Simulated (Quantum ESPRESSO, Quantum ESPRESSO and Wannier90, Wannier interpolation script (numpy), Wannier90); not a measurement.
# Spin Hall response of AlCo

Wanted: a Wannier model of AlCo with spin–orbit coupling and its spin Hall conductivity.

Calculated with Quantum ESPRESSO and Wannier90; PBE, plane waves, spinors with spin–orbit coupling; Wannier interpolation.

### 1. The starting structure

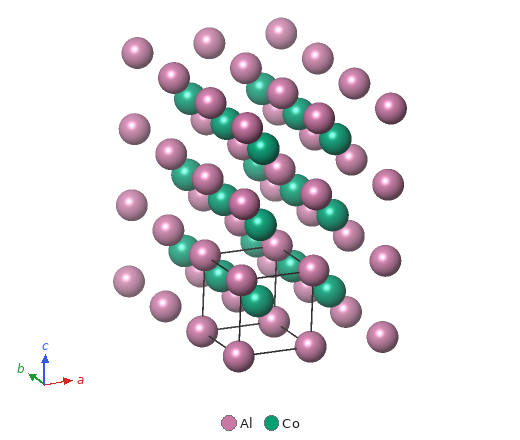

Start, viewed slightly off an axis; aluminium pink, cobalt teal. 2×3×3 cells are drawn. Some periodic images of atoms are drawn too.

Coordinates:

```cif
data_structure
_symmetry_space_group_name_H-M 'P 1'
_symmetry_Int_Tables_number 1
_cell_length_a 2.8194
_cell_length_b 2.8194
_cell_length_c 2.8194
_cell_angle_alpha 90.000
_cell_angle_beta 90.000
_cell_angle_gamma 90.000
_cell_volume 22.41
loop_
_atom_site_label
_atom_site_type_symbol
_atom_site_fract_x
_atom_site_fract_y
_atom_site_fract_z
_atom_site_occupancy
Al1 Al 0.00000 0.00000 0.00000 1
Co2 Co 0.50000 0.50000 0.50000 1
```

The cell is taken from the Materials Project. The cell comes from a database of computed structures and need not be a phase that has been made.

### 2. SCF on spinors

Without spin–orbit coupling the spin Hall conductivity of a non-magnetic crystal vanishes, so the run uses two-component states. It also sets the energy scale for the windows of the Wannier step.

Input file scf.in:

```
&control
  calculation = 'scf', prefix = 'w', outdir = './tmp', pseudo_dir = './pseudo'
/
&system
  ibrav = 0, nat = 2, ntyp = 2
  ecutwfc = 82
  occupations = 'smearing', smearing = 'fd', degauss = 0.003675
  nbnd = 37
  noncolin = .true., lspinorb = .true.
/
&electrons
  conv_thr = 1e-09, mixing_beta = 0.4, mixing_mode = 'plain', electron_maxstep = 100
/
CELL_PARAMETERS angstrom
 2.81940321 0.00000000 0.00000000
 0.00000000 2.81940321 0.00000000
 0.00000000 0.00000000 2.81940321
ATOMIC_SPECIES
 Al 1.0 Al.upf
 Co 1.0 Co.upf
ATOMIC_POSITIONS crystal
 Al 0.00000000 0.00000000 0.00000000
 Co 0.50000000 0.50000000 0.50000000
K_POINTS automatic
 7 7 7 0 0 0
```

Run with:

```console
$ OMP_NUM_THREADS=1 mpirun -n 4 pw.x -nk 4 -in scf.in > scf.out
```

The program printed:

```text
[excerpt: banner, timings and solver notes left out]
Program PWSCF v.7.5 starts
     bravais-lattice index     =            0
     lattice parameter (alat)  =       5.3279  a.u.
     unit-cell volume          =     151.2405 (a.u.)^3
     number of atoms/cell      =            2
     number of atomic types    =            2
     number of electrons       =        20.00
     number of Kohn-Sham states=           37
     kinetic-energy cutoff     =      82.0000  Ry
     charge density cutoff     =     328.0000  Ry
     scf convergence threshold =      1.0E-09
     mixing beta               =       0.4000
     number of iterations used =            8  plain     mixing
     Exchange-correlation= PBE
                           (   1   4   3   4   0   0   0)
     Non magnetic calculation with spin-orbit
     celldm(1)=   5.327900  celldm(2)=   0.000000  celldm(3)=   0.000000
     celldm(4)=   0.000000  celldm(5)=   0.000000  celldm(6)=   0.000000
     crystal axes: (cart. coord. in units of alat)
               a(1) = (   1.000000   0.000000   0.000000 )
               a(2) = (   0.000000   1.000000   0.000000 )
               a(3) = (   0.000000   0.000000   1.000000 )
     reciprocal axes: (cart. coord. in units 2 pi/alat)
               b(1) = (  1.000000  0.000000  0.000000 )
               b(2) = (  0.000000  1.000000  0.000000 )
               b(3) = (  0.000000  0.000000  1.000000 )
     PseudoPot. # 1 for Al read from file:
     ./pseudo/Al.upf
     Pseudo is Norm-conserving + core correction, Zval =  3.0
     Generated using ONCVPSP code by D. R. Hamann
     PseudoPot. # 2 for Co read from file:
     ./pseudo/Co.upf
     Pseudo is Norm-conserving + core correction, Zval = 17.0
     Generated using ONCVPSP code by D. R. Hamann
     atomic species   valence    mass     pseudopotential
     Al                3.00     1.00000     Al( 1.00)
     Co               17.00     1.00000     Co( 1.00)
     48 Sym. Ops., with inversion, found
   Cartesian axes
     site n.     atom                  positions (alat units)
         1        Al     tau(   1) = (   0.0000000   0.0000000   0.0000000  )
         2        Co     tau(   2) = (   0.5000000   0.5000000   0.5000000  )
     number of k points=    20  Fermi-Dirac smearing, width (Ry)=  0.0037
                       cart. coord. in units 2pi/alat
        k(    1) = (   0.0000000   0.0000000   0.0000000), wk =   0.0029155
        k(    2) = (   0.0000000   0.0000000   0.1428571), wk =   0.0174927
[... cut ...]
     8.2249   8.2249  12.0947  12.0947  12.1585  12.1585  13.4553  13.4553
    13.6609  13.6609  13.7016  13.7016  18.1454  18.1454  18.1700  18.1700
    20.3655  20.3655  25.0171  25.0171  25.0649  25.0649  26.4718  26.4718
    34.0080  34.0081  35.2162  35.2261  35.2333
          k = 0.2857 0.2857 0.4286 (  1885 PWs)   bands (ev):
   -79.5542 -79.5542 -44.1007 -44.1007 -42.2671 -42.2671 -42.2549 -42.2549
     9.5191   9.5191  11.3089  11.3089  12.0053  12.0053  13.5723  13.5723
    13.6860  13.6860  14.5177  14.5177  16.1722  16.1722  19.8512  19.8512
    21.1183  21.1183  22.1893  22.1893  23.3084  23.3084  26.8296  26.8296
    31.4959  31.4959  36.2447  36.2447  38.4393
          k = 0.2857 0.4286 0.4286 (  1883 PWs)   bands (ev):
   -79.5530 -79.5530 -44.1046 -44.1046 -42.2715 -42.2715 -42.2593 -42.2593
    10.3180  10.3180  11.5289  11.5289  11.5936  11.5936  13.5749  13.5749
    14.5977  14.5977  14.9838  14.9838  16.3357  16.3357  18.3824  18.3824
    19.9456  19.9456  22.0852  22.0852  23.9135  23.9135  24.4947  24.4947
    28.7358  28.7358  38.3960  38.3960  41.4430
          k = 0.4286 0.4286 0.4286 (  1881 PWs)   bands (ev):
   -79.5519 -79.5519 -44.1085 -44.1085 -42.2699 -42.2699 -42.2699 -42.2699
    10.8732  10.8732  11.2905  11.2905  11.3253  11.3253  14.7007  14.7007
    14.7275  14.7275  16.0154  16.0154  17.7356  17.7356  17.7870  17.7870
    19.7523  19.7523  21.3435  21.3435  21.3481  21.3481  22.3757  22.3757
    26.0328  26.0328  42.3374  42.3387  42.3423
     the Fermi energy is    15.2049 ev
!    total energy              =    -310.75052613 Ry
     estimated scf accuracy    <          5.8E-11 Ry
     smearing contrib. (-TS)   =      -0.00027971 Ry
     internal energy E=F+TS    =    -310.75024642 Ry
     The total energy is F=E-TS. E is the sum of the following terms:
     one-electron contribution =    -181.15379553 Ry
     hartree contribution      =     102.89027734 Ry
     xc contribution           =     -58.43839119 Ry
     ewald contribution        =    -174.04833704 Ry
     convergence has been achieved in  10 iterations
     XML data file, charge density, pseudopotentials, collected wavefunctions
     Called by init_run:
     Called by electrons:
     Called by c_bands:
     Called by *egterg:
     Called by h_psi:
                                        0.00s GPU  (     176 calls)
     General routines
     Parallel routines
=------------------------------------------------------------------------------=
   JOB DONE.
=------------------------------------------------------------------------------=
=------------------------------------------------------------------------------=
   JOB DONE.
=------------------------------------------------------------------------------=
```

Run time: 6.3 s. Hardware: 4 MPI ranks of AMD EPYC 9R45, shared host.

Read from the output:

| Item | Value |
| --- | --- |
| Fermi energy | 15.20 eV |

The run, held to time reversal, converged; its Fermi energy lies at 15.20 eV on this program's zero.

### 3. States along a path

A path that lies mostly off the mesh serves as the test of the interpolation.

Input file bands.in:

```
&control
  calculation = 'bands', prefix = 'w', outdir = './tmp', pseudo_dir = './pseudo', verbosity = 'low'
/
&system
  ibrav = 0, nat = 2, ntyp = 2
  ecutwfc = 82
  occupations = 'smearing', smearing = 'fd', degauss = 0.003675
  nbnd = 37
  noncolin = .true., lspinorb = .true.
/
&electrons
  conv_thr = 1e-09, mixing_beta = 0.4, mixing_mode = 'plain', electron_maxstep = 100, diago_full_acc = .true.
/
CELL_PARAMETERS angstrom
 2.81940321 0.00000000 0.00000000
 0.00000000 2.81940321 0.00000000
 0.00000000 0.00000000 2.81940321
ATOMIC_SPECIES
 Al 1.0 Al.upf
 Co 1.0 Co.upf
ATOMIC_POSITIONS crystal
 Al 0.00000000 0.00000000 0.00000000
 Co 0.50000000 0.50000000 0.50000000
K_POINTS crystal_b
6
 0.00000000 0.00000000 0.00000000 10
 0.00000000 0.50000000 0.00000000 10
 0.50000000 0.50000000 0.00000000 10
 0.00000000 0.00000000 0.00000000 10
 0.50000000 0.50000000 0.50000000 10
 0.00000000 0.50000000 0.00000000 10
```

Run with:

```console
$ OMP_NUM_THREADS=1 mpirun -n 4 pw.x -nk 4 -in bands.in > bands.out
```

The program printed:

```text
[excerpt: banner, timings and solver notes left out]
[banner, memory and clock lines left out]
     bravais-lattice index     =            0
     lattice parameter (alat)  =       5.3279  a.u.
     unit-cell volume          =     151.2405 (a.u.)^3
     number of atoms/cell      =            2
     number of atomic types    =            2
     number of electrons       =        20.00
     number of Kohn-Sham states=           37
     kinetic-energy cutoff     =      82.0000  Ry
     charge density cutoff     =     328.0000  Ry
     Exchange-correlation= PBE
[...]
31.1386  31.1386  32.3753  32.3753  32.6661
          k = 0.0000 0.5000 0.0000 (  1888 PWs)   bands (ev):
   -79.5582 -79.5582 -44.0874 -44.0874 -42.2634 -42.2634 -42.2275 -42.2275
     8.3617   8.3617   8.4504   8.4504  12.7435  12.7435  13.4559  13.4559
    13.5278  13.5278  14.5353  14.5353  15.4446  15.4446  23.7052  23.7052
    26.0042  26.0042  26.1014  26.1014  27.2193  27.2193  27.2746  27.2746
    30.5556  30.5556  31.9189  31.9189  32.0981
     XML data file, pseudopotentials, collected wavefunctions
                                        0.00s GPU  (     485 calls)
                                        0.00s GPU  (     485 calls)
```

Run time: 9.4 s. Hardware: 4 MPI ranks; 37 s of CPU time.

### 4. Non-self-consistent run

This interface needs every point of a uniform mesh, without symmetry, and many empty states for the outer window.

Input file nscf.in:

```
&control
  calculation = 'nscf', prefix = 'w', outdir = './tmp', pseudo_dir = './pseudo', verbosity = 'low'
/
&system
  ibrav = 0, nat = 2, ntyp = 2
  ecutwfc = 82
  occupations = 'smearing', smearing = 'fd', degauss = 0.003675
  nbnd = 62
  noncolin = .true., lspinorb = .true.
  nosym = .true., noinv = .true.
/
&electrons
  conv_thr = 1e-09, mixing_beta = 0.4, mixing_mode = 'plain', electron_maxstep = 100, diago_full_acc = .true.
/
CELL_PARAMETERS angstrom
 2.81940321 0.00000000 0.00000000
 0.00000000 2.81940321 0.00000000
 0.00000000 0.00000000 2.81940321
ATOMIC_SPECIES
 Al 1.0 Al.upf
 Co 1.0 Co.upf
ATOMIC_POSITIONS crystal
 Al 0.00000000 0.00000000 0.00000000
 Co 0.50000000 0.50000000 0.50000000
K_POINTS crystal
125
 0.0000000000 0.0000000000 0.0000000000 0.00800000
 0.0000000000 0.0000000000 0.2000000000 0.00800000
 0.0000000000 0.0000000000 0.4000000000 0.00800000
 ... (the rest of the uniform mesh)
```

Run with:

```console
$ OMP_NUM_THREADS=1 mpirun -n 4 pw.x -nk 4 -in nscf.in > nscf.out
```

The program printed:

```text
[excerpt: banner, timings and solver notes left out]
[banner, memory and clock lines left out]
     bravais-lattice index     =            0
     lattice parameter (alat)  =       5.3279  a.u.
     unit-cell volume          =     151.2405 (a.u.)^3
     number of atoms/cell      =            2
     number of atomic types    =            2
     number of electrons       =        20.00
     number of Kohn-Sham states=           62
     kinetic-energy cutoff     =      82.0000  Ry
     charge density cutoff     =     328.0000  Ry
[...]
Dense  grid:    15203 G-vectors     FFT dimensions: (  32,  32,  32)
     The potential is recalculated from file :
     ./tmp/w.save/charge-density
     Starting wfcs are   28 randomized atomic wfcs +   34 random wfcs
     Band Structure Calculation
     End of band structure calculation
     Number of k-points >= 100: set verbosity='high' to print the bands.
     the Fermi energy is    15.2473 ev
     (compare with:    15.2049 eV, computed in scf)
     XML data file, pseudopotentials, collected wavefunctions
                                        0.00s GPU  (    1106 calls)
                                        0.00s GPU  (    1106 calls)
```

The job ended after 40 s (4 MPI ranks; 2.7 min of CPU time).

### 5. The interface to Wannier90

Overlaps between neighbouring points give spreads and the position operator; the spin matrices serve the spin current.

Input file pw2wan.in:

```
&inputpp
  outdir = './tmp', prefix = 'w', seedname = 'w'
  write_mmn = .true., write_amn = .true., write_spn = .true., spn_formatted = .true.
/
```

Run with:

```console
$ OMP_NUM_THREADS=1 mpirun -n 4 pw2wannier90.x -in pw2wan.in > pw2wannier90.out
```

The program printed:

```text
[excerpt: banner, timings and solver notes left out]
[banner, memory and clock lines left out]
     Reading nscf_save data
     ./tmp/w.save/
     IMPORTANT: XC functional enforced from input :
     Exchange-correlation= PBE
                           (   1   4   3   4   0   0   0)
     Any further DFT definition will be discarded
     Please, verify this is what you really want
     Reading collected, re-writing distributed wavefunctions
      Spin CASE ( non-collinear )
  Wannier mode is: standalone
  -----------------
  *** Reading nnkp
  -----------------
[...]
0.000000    0.000000    0.000000  1  1  1    1.000000
[... cut ...]
  *** Compute  A projections
  Number of local k points =      125
  AMN calculated
  ---------------
  *** Compute  M
  ---------------
  Number of local k points =      125
  MMN calculated
  ------------------
  *** Compute  Spin
  ------------------
  Number of local k points =      125
  SPIN calculated
  *** Orbital terms are not computed
  *** SHC terms are not computed
  ----------------
  *** Write bands
  ----------------
  *** Plot info is not printed
  *** Parity info is not printed
  ------------
  *** Stop pp
  ------------
     Internal routines:
     Internal routines:
```

Run time: 12 s. Hardware: 4 MPI ranks; 46 s of CPU time.

### 6. Wannier90

The subspace is chosen for smoothness across the zone with the frozen states kept; with no localisation steps the functions are the projections of the trial orbitals on that subspace.

Input file w.win:

```
num_wann = 26
num_bands = 54
exclude_bands = 1-8
dis_win_max = 55.47
dis_froz_max = 18.2
dis_num_iter = 100
dis_conv_tol = 1e-7
dis_mix_ratio = 0.8
num_iter = 0
conv_tol = 1e-6
conv_window = 4
num_print_cycles = 50
guiding_centres = true
spinors = true
spn_formatted = true
write_u_matrices = true
begin projections
f=0.000000,0.000000,0.000000:s;p
f=0.500000,0.500000,0.500000:s;p;d
end projections
begin unit_cell_cart
ang
 2.81940321 0.00000000 0.00000000
 0.00000000 2.81940321 0.00000000
 0.00000000 0.00000000 2.81940321
end unit_cell_cart
begin atoms_frac
Al 0.00000000 0.00000000 0.00000000
Co 0.50000000 0.50000000 0.50000000
end atoms_frac
mp_grid = 5 5 5
begin kpoints
 0.0000000000 0.0000000000 0.0000000000
 0.0000000000 0.0000000000 0.2000000000
 0.0000000000 0.0000000000 0.4000000000
 ... (the rest of the uniform mesh)
end kpoints
```

Run with:

```console
$ OMP_NUM_THREADS=1 mpirun -n 4 wannier90.x w > wannier90.out
```

The program printed:

```text
[excerpt: banners, tables of k-points and intermediate centres left out]
                                    SYSTEM
                                    ------
                              Lattice Vectors (Ang)
                    a_1     2.819403   0.000000   0.000000
                    a_2     0.000000   2.819403   0.000000
                    a_3     0.000000   0.000000   2.819403
                   Unit Cell Volume:      22.41153  (Ang^3)
                        Reciprocal-Space Vectors (Ang^-1)
                    b_1     2.228552   0.000000   0.000000
                    b_2     0.000000   2.228552   0.000000
                    b_3     0.000000   0.000000   2.228552
 *----------------------------------------------------------------------------*
 |   Site       Fractional Coordinate          Cartesian Coordinate (Ang)     |
 +----------------------------------------------------------------------------+
 | al   1   0.00000   0.00000   0.00000   |    0.00000   0.00000   0.00000    |
 | co   1   0.50000   0.50000   0.50000   |    1.40970   1.40970   1.40970    |
 *----------------------------------------------------------------------------*
                                ------------
                                K-POINT GRID
                                ------------
             Grid size =  5 x  5 x  5      Total points =  125
 *---------------------------------- MAIN ------------------------------------*
 |  Number of Wannier Functions               :                26             |
 |  Number of Objective Wannier Functions     :                26             |
 |  Number of input Bloch states              :                54             |
[... cut ...]
 *------------------------------- WANNIERISE ---------------------------------*
[... further iterations ...]
 | Iter  Delta Spread     RMS Gradient      Spread (Ang^2)  |<-- CONV
 +--------------------------------------------------------------------+<-- CONV
 Initial State
      0     0.306E+02     0.0000000000       30.6449794260  <-- CONV
 Final State
  WF centre and spread    1  ( -0.000000, -0.000000,  0.000000 )     1.48068365
  WF centre and spread    2  (  0.000000, -0.000000, -0.000000 )     1.48068365
  WF centre and spread    3  (  0.000000, -0.000000,  0.000000 )     1.45553851
  WF centre and spread    4  ( -0.000000,  0.000000,  0.000000 )     1.45553851
  WF centre and spread    5  (  0.000000,  0.000000,  0.000000 )     1.45553855
  WF centre and spread    6  ( -0.000000, -0.000000, -0.000000 )     1.45553855
  WF centre and spread    7  ( -0.000000,  0.000000, -0.000000 )     1.45553855
  WF centre and spread    8  (  0.000000,  0.000000, -0.000000 )     1.45553855
  WF centre and spread    9  (  1.409702,  1.409702,  1.409702 )     1.60811982
  WF centre and spread   10  (  1.409702,  1.409702,  1.409702 )     1.60811982
  WF centre and spread   11  (  1.409702,  1.409702,  1.409702 )     1.67233118
  WF centre and spread   12  (  1.409702,  1.409702,  1.409702 )     1.67233118
  WF centre and spread   13  (  1.409702,  1.409702,  1.409702 )     1.67233135
  WF centre and spread   14  (  1.409702,  1.409702,  1.409702 )     1.67233135
  WF centre and spread   15  (  1.409702,  1.409702,  1.409702 )     1.67233135
  WF centre and spread   16  (  1.409702,  1.409702,  1.409702 )     1.67233135
  WF centre and spread   17  (  1.409702,  1.409702,  1.409702 )     0.57226441
  WF centre and spread   18  (  1.409702,  1.409702,  1.409702 )     0.57226441
  WF centre and spread   19  (  1.409702,  1.409702,  1.409702 )     0.56851598
  WF centre and spread   20  (  1.409702,  1.409702,  1.409702 )     0.56851598
  WF centre and spread   21  (  1.409702,  1.409702,  1.409702 )     0.56851598
  WF centre and spread   22  (  1.409702,  1.409702,  1.409702 )     0.56851598
  WF centre and spread   23  (  1.409702,  1.409702,  1.409702 )     0.57226442
  WF centre and spread   24  (  1.409702,  1.409702,  1.409702 )     0.57226442
  WF centre and spread   25  (  1.409702,  1.409702,  1.409702 )     0.56851598
  WF centre and spread   26  (  1.409702,  1.409702,  1.409702 )     0.56851598
  Sum of centres and spreads ( 25.374629, 25.374629, 25.374629 )    30.64497943
         Spreads (Ang^2)       Omega I      =    17.454562797
        ================       Omega D      =     0.000008088
                               Omega OD     =    13.190408541
    Final Spread (Ang^2)       Omega Total  =    30.644979426
 Writing checkpoint file w.chk... done
 *---------------------------------------------------------------------------*
 |                               PLOTTING                                    |
 *---------------------------------------------------------------------------*
 All done: wannier90 exiting
```

This step gave:

```
gauge-invariant spread : 17.45 Å²
diagonal spread        : 8.09e-6 Å²
off-diagonal spread    : 13.19 Å²
total spread           : 30.64 Å²
```

(Part 1 of 2 ends here.)

[Logs and program files are shortened in this print: banners, set-up blocks, solver, clock and traceback lines can be left out without a mark of their own.]

[Logs are printed without paths, hosts, clocks, repeated set-up lines and the standing remarks that a program may print on its own settings, such as how far it seeks lower states.]

[Hosts, paths, dates, database ids (printed as entryN), source tags and the programs' standing remarks are cut or masked in the printed files.]

[Where a cell is said to come from a database of computed structures, the database is the Materials Project.]

[Lattice constants of own cells that a recipe calls measured were typed without a cited source.]
